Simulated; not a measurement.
# Zr on the Y site in YOF: how the atoms around it move

Zr on the Y site in YOF, a crystal with space group R3̄m: neutral, in a supercell of 36 atoms whose total spin moment was set to 1 μB. The atoms were relaxed with PBEsol.

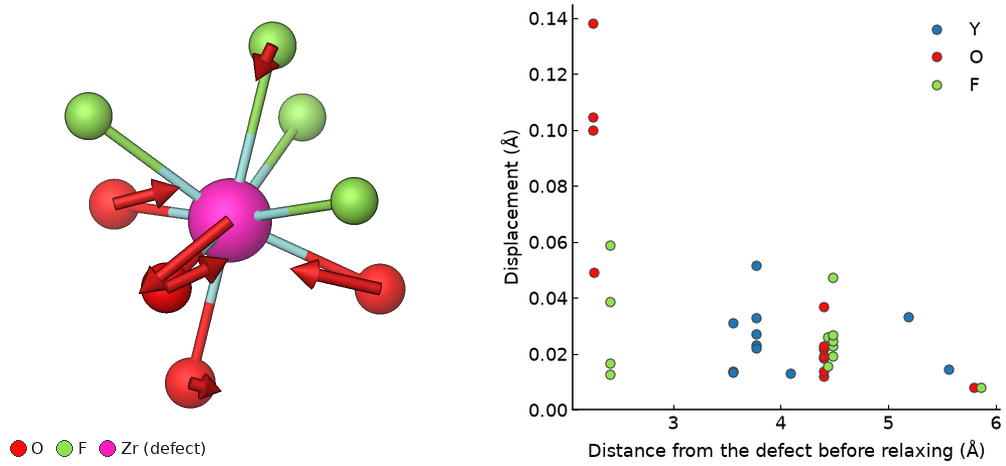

Left: the surroundings of the defect before relaxing, with arrows 9 times as long as the displacements. Right: how far each other atom moves.

The nearest neighbours of the Zr atom are four O and four F. Some of them move toward it and others away: O from 2.25–2.26 Å to 2.10–2.19 Å; F from 2.41 Å to 2.35–2.54 Å. Zr itself leaves the site's centre by 0.18 Å. The largest displacement of another atom is 0.14 Å; beyond 3.3 Å, half the shortest distance between a defect and its periodic image, no atom moves by more than 0.06 Å.

Cost of the run (relaxation of atoms, PBEsol, spin-polarised, Y11ZrO12F12, 36 atoms, k-mesh 1×1×1, cutoff 420 eV): 2.3 min of wall time on 2 threads of Arm Neoverse V2, shared host.
